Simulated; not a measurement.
# A hop: V_H in MgH₂

An H vacancy in MgH₂ (P4₂/mnm), in a supercell of 96 atoms with charge +1. A path for an H atom between two relaxed sites was found by the nudged elastic band method with three images, the highest of which climbs to the saddle (PBEsol). Points are images; the line only guides the eye.

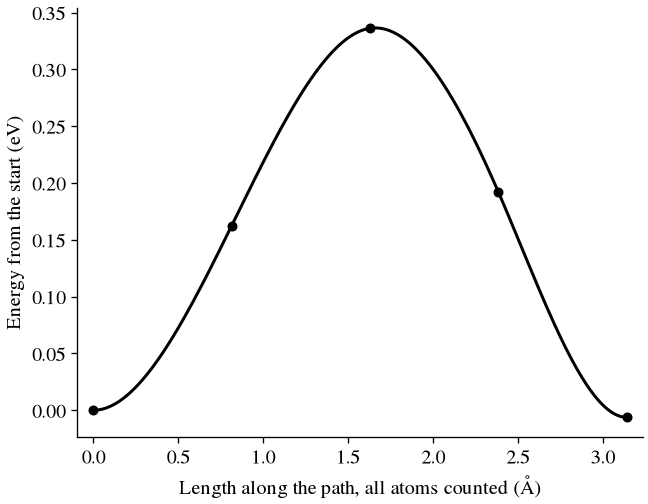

The barrier is 0.34 eV, the same both ways to within 0.01 eV. At the highest image the moving H atom is 1.87 Å from its nearest neighbour, a Mg atom, against 1.92 Å at the start. With an assumed attempt frequency of 10¹³ per second, that means about 7.6 × 10¹⁰ hops per second at 800 K. No image-charge correction is applied; it largely cancels along a path at fixed charge.

Unless a measurement is named, the values are calculated.

The run (nudged elastic band, PBEsol, Mg32H63, 95 atoms, charge +1, k-mesh 1×1×1, cutoff 420 eV) took 9.5 s on 1 × NVIDIA GB200 (shared by up to 2 runs) with 32 threads of Arm Neoverse V2, shared host.
